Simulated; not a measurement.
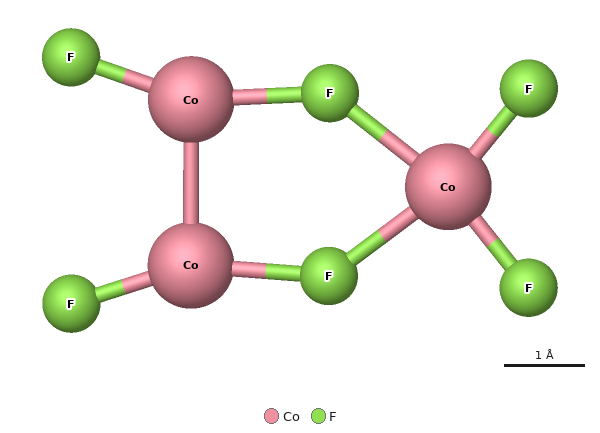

The input geometry (ball-and-stick view, seen at an oblique angle). Sticks mark near contacts.

**Co₃F₆: geometry relaxation (part 1 of 2)**

- system: Co₃F₆, multiplicity 2
- method: UKS r2SCAN-D4/def2-SVP

The geometry: GFN2-xTB start. Figures and captions count atoms from 1; the log counts them from 0 in places.

### What the program printed
```
Functional definition: r2SCAN
  name "r2SCAN"
  cite "Furness, Kaplan, Ning, Perdew & Sun, J. Phys. Chem. Lett. 11, 8208 (2020) doi:10.1021/acs.jpclett.0c02405"
  cite "Furness, Kaplan, Ning, Perdew & Sun, J. Phys. Chem. Lett. 11, 9248 (2020) doi:10.1021/acs.jpclett.0c03077"
  parent r2scan
  parameter k0 = 0.174
  parameter k1 = 0.065
  parameter a1 = 4.9479
  exchange = r2scan_x(k0 = k0, k1 = k1, a1 = a1)
  correlation = r2scan_c
these checks for a lower state are left out or cut short: stability, starts, cluster_reference, orbital_swaps, neighbouring_geometries, increment
2046 factors; their error is unknown
mean field evaluation 1: about -129114.6056 eV, gradient 9.0e1 eV
mean field evaluation 2: about -127548.6220 eV, gradient 4.1e2 eV
mean field evaluation 4: about -128928.2649 eV, gradient 2.5e2 eV
mean field evaluation 8: about -129146.9932 eV, gradient 1.4e1 eV
mean field evaluation 16: about -129150.5129 eV, gradient 1.9e0 eV
mean field evaluation 32: about -129151.5525 eV, gradient 8.7e-3 eV
mean field -129151.55252261 eV, -4746.2320131396 hartree, gradient 4.5e-6 eV, S^2 3.848593; 0 other end points of the search recorded, 0 dependent functions left out
the calculation of the forces begins
reference -129151.55258451 eV, -4746.2320154143 hartree; 68, 67 occupied and 109, 110 virtual orbitals, 2046 factors
relax step   1: F+E_penalty+E_count = -129151.61034879 eV  Δ(F+E_penalty+E_count) = +0.000e0 eV  max|allowed force component| = 3.717e0 eV/Å  Δτ_max = 0.0000 Å  (295 SCF iters, accepted)
these checks for a lower state are left out or cut short: stability, starts, cluster_reference, orbital_swaps, neighbouring_geometries, increment
2046 factors; their error is unknown
mean field -129152.25460662 eV, -4746.2578142507 hartree, gradient 6.2e-6 eV, S^2 3.872822; 0 other end points of the search recorded, 0 dependent functions left out
[... from here on the field's lines of each further geometry are left out, up to the last ...]
relax step   2: F+E_penalty+E_count = -129152.31194042 eV  Δ(F+E_penalty+E_count) = -7.016e-1 eV  max|allowed force component| = 1.894e0 eV/Å  Δτ_max = 0.0852 Å  (139 SCF iters, accepted)
relax step   3: F+E_penalty+E_count = -129152.61625155 eV  Δ(F+E_penalty+E_count) = -3.043e-1 eV  max|allowed force component| = 5.926e-1 eV/Å  Δτ_max = 0.1946 Å  (151 SCF iters, accepted)
relax step   4: F+E_penalty+E_count = -129152.67588075 eV  Δ(F+E_penalty+E_count) = -5.963e-2 eV  max|allowed force component| = 2.444e-1 eV/Å  Δτ_max = 0.2000 Å  (278 SCF iters, accepted)
relax step   5: F+E_penalty+E_count = -129152.69654247 eV  Δ(F+E_penalty+E_count) = -2.066e-2 eV  max|allowed force component| = 1.994e-1 eV/Å  Δτ_max = 0.0912 Å  (150 SCF iters, accepted)
relax step   6: F+E_penalty+E_count = -129152.72280066 eV  Δ(F+E_penalty+E_count) = -2.626e-2 eV  max|allowed force component| = 2.056e-1 eV/Å  Δτ_max = 0.1657 Å  (132 SCF iters, accepted)
relax step   7: F+E_penalty+E_count = -129152.77917036 eV  Δ(F+E_penalty+E_count) = -5.637e-2 eV  max|allowed force component| = 3.420e-1 eV/Å  Δτ_max = 0.1276 Å  (159 SCF iters, accepted)
relax step   8: F+E_penalty+E_count = -129152.91491981 eV  Δ(F+E_penalty+E_count) = -1.357e-1 eV  max|allowed force component| = 5.755e-1 eV/Å  Δτ_max = 0.1613 Å  (130 SCF iters, accepted)
relax step   9: F+E_penalty+E_count = -129153.05084547 eV  Δ(F+E_penalty+E_count) = -1.359e-1 eV  max|allowed force component| = 5.152e-1 eV/Å  Δτ_max = 0.1359 Å  (185 SCF iters, accepted)
relax step  10: F+E_penalty+E_count = -129153.08524731 eV  Δ(F+E_penalty+E_count) = -3.440e-2 eV  max|allowed force component| = 1.619e0 eV/Å  Δτ_max = 0.1951 Å  (164 SCF iters, accepted)
relax step  11: F+E_penalty+E_count = -129153.19804977 eV  Δ(F+E_penalty+E_count) = -1.128e-1 eV  max|allowed force component| = 3.318e-1 eV/Å  Δτ_max = 0.1991 Å  (184 SCF iters, accepted)
relax step  12: F+E_penalty+E_count = -129153.23536219 eV  Δ(F+E_penalty+E_count) = -3.731e-2 eV  max|allowed force component| = 2.410e-1 eV/Å  Δτ_max = 0.1547 Å  (162 SCF iters, accepted)
relax step  13: F+E_penalty+E_count = -129153.31822649 eV  Δ(F+E_penalty+E_count) = -8.286e-2 eV  max|allowed force component| = 5.069e-1 eV/Å  Δτ_max = 0.1966 Å  (149 SCF iters, accepted)
relax step  14: F+E_penalty+E_count = -129153.42414353 eV  Δ(F+E_penalty+E_count) = -1.059e-1 eV  max|allowed force component| = 4.305e-1 eV/Å  Δτ_max = 0.1950 Å  (206 SCF iters, accepted)
relax step  15: F+E_penalty+E_count = -129153.51664473 eV  Δ(F+E_penalty+E_count) = -9.250e-2 eV  max|allowed force component| = 4.263e-1 eV/Å  Δτ_max = 0.1950 Å  (121 SCF iters, accepted)
relax step  16: F+E_penalty+E_count = -129153.62178167 eV  Δ(F+E_penalty+E_count) = -1.051e-1 eV  max|allowed force component| = 2.668e-1 eV/Å  Δτ_max = 0.1951 Å  (117 SCF iters, accepted)
relax step  17: F+E_penalty+E_count = -129153.73263157 eV  Δ(F+E_penalty+E_count) = -1.108e-1 eV  max|allowed force component| = 2.624e-1 eV/Å  Δτ_max = 0.1946 Å  (162 SCF iters, accepted)
relax step  18: F+E_penalty+E_count = -129153.88680607 eV  Δ(F+E_penalty+E_count) = -1.542e-1 eV  max|allowed force component| = 7.414e-1 eV/Å  Δτ_max = 0.1950 Å  (246 SCF iters, accepted)
relax step  19: F+E_penalty+E_count = -129154.15741525 eV  Δ(F+E_penalty+E_count) = -2.706e-1 eV  max|allowed force component| = 8.017e-1 eV/Å  Δτ_max = 0.1949 Å  (109 SCF iters, accepted)
relax step  20: F+E_penalty+E_count = -129154.51121474 eV  Δ(F+E_penalty+E_count) = -3.538e-1 eV  max|allowed force component| = 8.128e-1 eV/Å  Δτ_max = 0.1949 Å  (104 SCF iters, accepted)
relax step  21: F+E_penalty+E_count = -129154.55446227 eV  Δ(F+E_penalty+E_count) = -4.325e-2 eV  max|allowed force component| = 1.642e0 eV/Å  Δτ_max = 0.1948 Å  (93 SCF iters, accepted)
relax step  22: F+E_penalty+E_count = -129154.66591137 eV  Δ(F+E_penalty+E_count) = -1.114e-1 eV  max|allowed force component| = 4.118e-1 eV/Å  Δτ_max = 0.2000 Å  (99 SCF iters, accepted)
relax step  23: F+E_penalty+E_count = -129154.66337580 eV  Δ(F+E_penalty+E_count) = +2.536e-3 eV  max|allowed force component| = 3.714e-1 eV/Å  Δτ_max = 0.1739 Å  (96 SCF iters, rejected (line search))
relax step  24: F+E_penalty+E_count = -129154.68616103 eV  Δ(F+E_penalty+E_count) = -2.025e-2 eV  max|allowed force component| = 4.471e-2 eV/Å  Δτ_max = 0.0736 Å  (92 SCF iters, accepted)
the calculation of the forces begins
reference -129154.62474077 eV, -4746.3449150742 hartree; 68, 67 occupied and 109, 110 virtual orbitals, 2046 factors
relax step  25: F+E_penalty+E_count = -129154.68694132 eV  Δ(F+E_penalty+E_count) = -7.803e-4 eV  max|allowed force component| = 3.209e-2 eV/Å  Δτ_max = 0.0232 Å  (88 SCF iters, accepted)
these checks for a lower state are left out or cut short: stability, starts, cluster_reference, orbital_swaps, neighbouring_geometries, increment
2046 factors; their error is unknown
mean field evaluation 480: about -129154.6250 eV, gradient 2.4e-5 eV
mean field -129154.62498009 eV, -4746.3449238694 hartree, gradient 5.8e-6 eV, S^2 4.178990; 0 other end points of the search recorded, 0 dependent functions left out
the calculation of the forces begins
reference -129154.62504123 eV, -4746.3449261162 hartree; 68, 67 occupied and 109, 110 virtual orbitals, 2046 factors
relax step  26: F+E_penalty+E_count = -129154.68726983 eV  Δ(F+E_penalty+E_count) = -3.285e-4 eV  max|allowed force component| = 2.550e-2 eV/Å  Δτ_max = 0.0269 Å  (87 SCF iters, accepted)
```

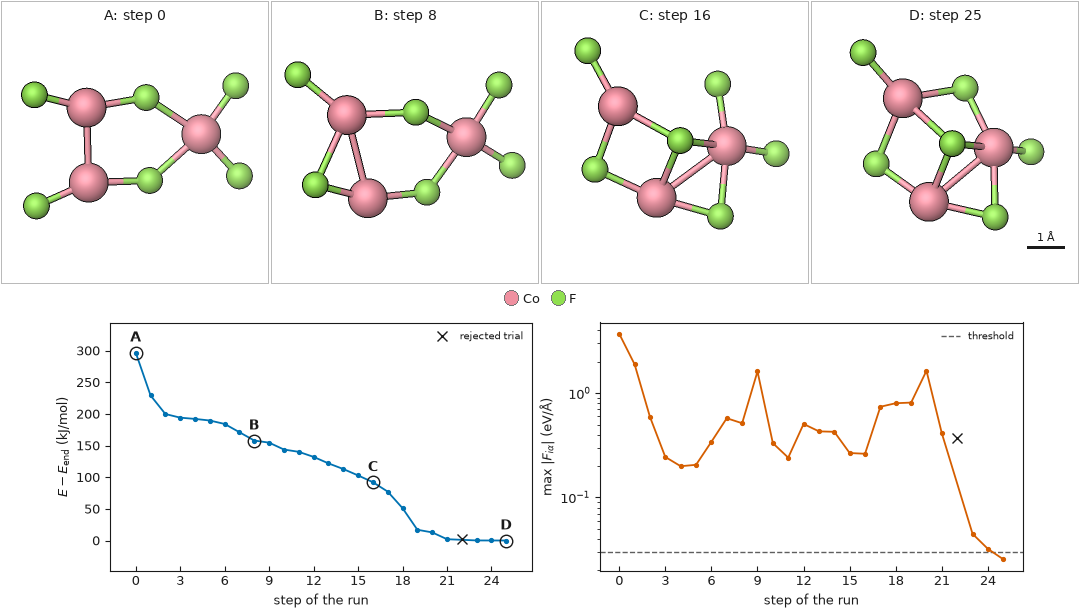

Frames of the relaxation (ball-and-stick view, seen at a tilt) above the curves, on which the letters mark them (the first geometry is step 0 here and step 1 in the log).

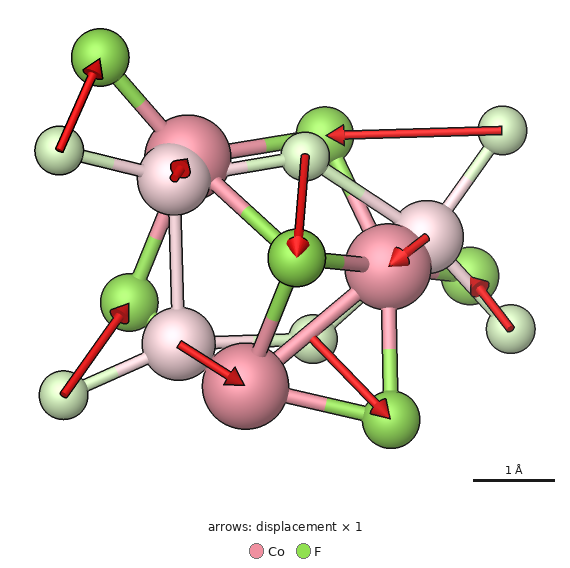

Start (faint) and end (solid) with the displacements as red arrows, at true length (ball-and-stick view, seen at a tilt). The two geometries are laid on each other by the best rigid fit. The atom that moves furthest after the best rigid fit is F7 (2.22 Å). By element the largest moves are F 2.22 Å, Co 0.99 Å. Among the contacts that change: Co3–F7 4.325 → 1.970 Å, Co1–Co2 3.457 → 2.372 Å, Co3–F5 3.036 → 2.019 Å, Co2–Co3 2.108 → 2.938 Å. New bonds form: Co1–Co2 (3.46 → 2.37 Å), Co2–F6 (2.83 → 2.04 Å), Co3–F5 (3.04 → 2.02 Å), Co3–F7 (4.32 → 1.97 Å). Among the angles that change: Co1–F4–Co2 139.4° → 76.8°, Co1–F6–Co3 139.3° → 90.7°, F6–Co3–F8 157.9° → 132.4°. Over 25 geometry steps the energy falls by 296.9 kJ/mol. The largest force component goes from 3.7 to 0.025 eV/Å. The line search rejected the trial step at point 22 (counted from 0) and went back. (Atoms are counted from 1 in the order of the input.)

```
Total energy: -129154.68733097 eV, -4746.3472152217 hartree
Atom 0 at     1.248591     0.530194     0.186414 Å, force     0.000532    -0.002018     0.000484 eV/Å
Atom 1 at     0.484504    -1.677145    -0.223375 Å, force     0.001750     0.025497     0.002146 eV/Å
Atom 2 at    -1.639224     0.333588     0.054452 Å, force     0.006663     0.002803     0.000493 eV/Å
Atom 3 at     2.218467    -1.157420     0.240177 Å, force    -0.009983    -0.003790    -0.007662 eV/Å
Atom 4 at    -1.159913    -1.321124    -0.997732 Å, force     0.012624    -0.007680     0.001051 eV/Å
Atom 5 at    -0.076802    -0.408962     1.271964 Å, force     0.011532     0.001310    -0.004110 eV/Å
Atom 6 at    -0.192129     1.652085    -0.169807 Å, force     0.011490    -0.002975    -0.005935 eV/Å
Atom 7 at    -3.319311     0.699802     0.382168 Å, force    -0.009286     0.001065     0.000687 eV/Å
Atom 8 at     2.435818     1.348992    -0.744261 Å, force    -0.025320    -0.014211     0.012848 eV/Å
Dipole moment:     0.339741    -1.009961     0.101928 e Å
Checks for a lower state left out: stability, starts, cluster_reference, orbital_swaps, neighbouring_geometries, increment
```

### Trajectory as extended XYZ (Å, eV, eV/Å), 26 frames, from step=1 to step=26
```
9
Properties=species:S:1:pos:R:3:forces:R:3 step=1 energy=-129151.61035
Co    1.5229    1.1502    0.1065   -3.1997  -2.5067  -0.3984
Co   -0.4704   -1.6408   -0.3278    2.7006   0.4452  -0.2712
Co   -1.7271   -0.0153    0.1439    1.5608   2.2563   0.3721
F     0.9968   -0.6618   -0.2514    1.3092   0.2713  -0.0105
F    -1.3820   -2.9546   -0.5322   -2.1406  -2.7556  -0.3459
F    -0.3948    1.1390    0.1791    0.5559   1.4306   0.1178
F     1.5883    2.7434    0.4585    0.2359   2.6639   0.5769
F    -3.2426   -0.5500    0.2626   -3.7171  -1.3488   0.1818
F     3.1090    0.7900   -0.0392    2.6949  -0.4562  -0.2225
9
Properties=species:S:1:pos:R:3:forces:R:3 step=2 energy=-129152.31194
Co    1.5120    1.1395    0.1101   -1.8935  -1.4745  -0.2802
Co   -0.4273   -1.6797   -0.3522    1.3917  -0.0522  -0.2231
Co   -1.7459    0.0188    0.1929    0.4231   0.9243   0.2280
F     1.0565   -0.6917   -0.2588    0.6419   0.4427   0.0470
F    -1.3979   -3.0115   -0.5110   -1.1174  -1.1983  -0.0946
F    -0.4091    1.2029    0.1988    0.6095   0.7324   0.1141
F     1.5900    2.7630    0.4856    0.2290   1.3649   0.3110
F    -3.3121   -0.5366    0.2152   -1.6762  -0.6096   0.0056
F     3.1338    0.7953   -0.0806    1.3921  -0.1296  -0.1077
9
Properties=species:S:1:pos:R:3:forces:R:3 step=3 energy=-129152.61625
Co    1.4969    1.1283    0.0984   -0.2401  -0.2079  -0.0447
Co   -0.3646   -1.7338   -0.3907    0.0282  -0.5926   0.0738
Co   -1.7758    0.0386    0.2377   -0.5554  -0.1236  -0.1634
F     1.1273   -0.7053   -0.2930    0.0217   0.3225  -0.0417
F    -1.4608   -3.0549   -0.3700    0.1075   0.3364  -0.0262
F    -0.4060    1.2474    0.2990    0.3027   0.0397   0.1017
F     1.6153    2.7692    0.5918    0.1198  -0.0442  -0.0472
F    -3.3963   -0.5343    0.0398    0.2911   0.1459   0.0856
F     3.1639    0.8448   -0.2130   -0.0755   0.1237   0.0622
9
Properties=species:S:1:pos:R:3:forces:R:3 step=4 energy=-129152.67588
Co    1.4913    1.0969    0.1017    0.0961   0.1318  -0.0029
Co   -0.2321   -1.8070   -0.3646   -0.0689   0.1662   0.0481
Co   -1.8395   -0.0201    0.1201    0.0296  -0.2235   0.0333
F     1.2187   -0.7014   -0.3779   -0.0028  -0.0054  -0.0283
F    -1.4823   -2.9693   -0.2857   -0.0675   0.0565   0.0059
F    -0.3754    1.1081    0.3856   -0.0219  -0.0305  -0.0264
F     1.5784    2.7358    0.6141   -0.0001  -0.1660  -0.0575
F    -3.5310   -0.3865    0.0443    0.2444   0.0504  -0.0334
F     3.1719    0.9435   -0.2377   -0.2089   0.0205   0.0611
9
Properties=species:S:1:pos:R:3:forces:R:3 step=5 energy=-129152.69654
Co    1.4889    1.0948    0.0978    0.0891   0.1066  -0.0113
Co   -0.2317   -1.7929   -0.3611   -0.0100  -0.0336  -0.0028
Co   -1.8153   -0.0597    0.1486   -0.1214  -0.1098  -0.0016
F     1.2322   -0.7034   -0.3921   -0.0244  -0.0147  -0.0164
F    -1.5384   -2.8993   -0.2693    0.0260   0.1103   0.0186
F    -0.3717    1.0976    0.3975   -0.0224  -0.0370   0.0105
F     1.5707    2.7313    0.6084   -0.0071  -0.0888  -0.0311
F    -3.5027   -0.4229    0.0082    0.1994   0.0677  -0.0034
F     3.1681    0.9546   -0.2382   -0.1292  -0.0008   0.0376
9
Properties=species:S:1:pos:R:3:forces:R:3 step=6 energy=-129152.72280
Co    1.4835    1.0805    0.0889    0.0497   0.0412  -0.0348
Co   -0.1845   -1.7930   -0.3599    0.0158  -0.1734  -0.0884
Co   -1.8049   -0.1340    0.1560   -0.1901  -0.1187  -0.0033
F     1.2840   -0.7101   -0.4485   -0.0349  -0.0174   0.0233
F    -1.6067   -2.7648   -0.2006    0.1234   0.2056   0.0575
F    -0.3602    1.0237    0.4397   -0.0243  -0.0216   0.0398
F     1.5298    2.7081    0.6150   -0.0144   0.0212   0.0103
F    -3.5025   -0.4057   -0.0456    0.0761   0.0835  -0.0062
F     3.1614    0.9953   -0.2451   -0.0014  -0.0204   0.0018
9
Properties=species:S:1:pos:R:3:forces:R:3 step=7 energy=-129152.77917
Co    1.4788    1.0620    0.0820    0.0477   0.0582  -0.0556
Co   -0.1270   -1.8082   -0.3623    0.1412  -0.0608  -0.1355
Co   -1.8212   -0.1944    0.1534   -0.2289  -0.3420  -0.0591
F     1.3331   -0.7170   -0.5036   -0.0234  -0.0099   0.0469
F    -1.6187   -2.6695   -0.1167   -0.0327   0.2922   0.1190
F    -0.3486    0.9317    0.4877   -0.0252  -0.0245   0.0651
F     1.4836    2.6796    0.6393   -0.0118   0.0073   0.0081
F    -3.5348   -0.3259   -0.1064    0.1481   0.1011   0.0052
F     3.1548    1.0417   -0.2734   -0.0151  -0.0215   0.0059
9
Properties=species:S:1:pos:R:3:forces:R:3 step=8 energy=-129152.91492
Co    1.4684    1.0366    0.0737   -0.0076   0.0521  -0.0404
Co   -0.0572   -1.8275   -0.3678    0.3331  -0.0413  -0.1739
Co   -1.8374   -0.2725    0.1244   -0.3103  -0.5755  -0.0467
F     1.3943   -0.7306   -0.5581    0.0059   0.0057   0.0488
F    -1.6266   -2.5431   -0.0167   -0.2149   0.5066   0.1479
F    -0.3339    0.8052    0.5478   -0.0094  -0.0418   0.0454
F     1.4138    2.6408    0.6618   -0.0078   0.0288   0.0074
F    -3.5595   -0.2115   -0.1606    0.2102   0.0958   0.0151
F     3.1381    1.1025   -0.3045    0.0008  -0.0304  -0.0036
```

Cost: the r2SCAN-D4/def2-SVP relaxation behind this (9 atoms in its input) took 17 min on 4 threads of AMD EPYC 7R43. The command was `dft run in.yaml --threads 4 --pin off --events-out ev --progress --plain --max-ram 6963MiB`. The host was shared, so the time is rough. The program was a development build.
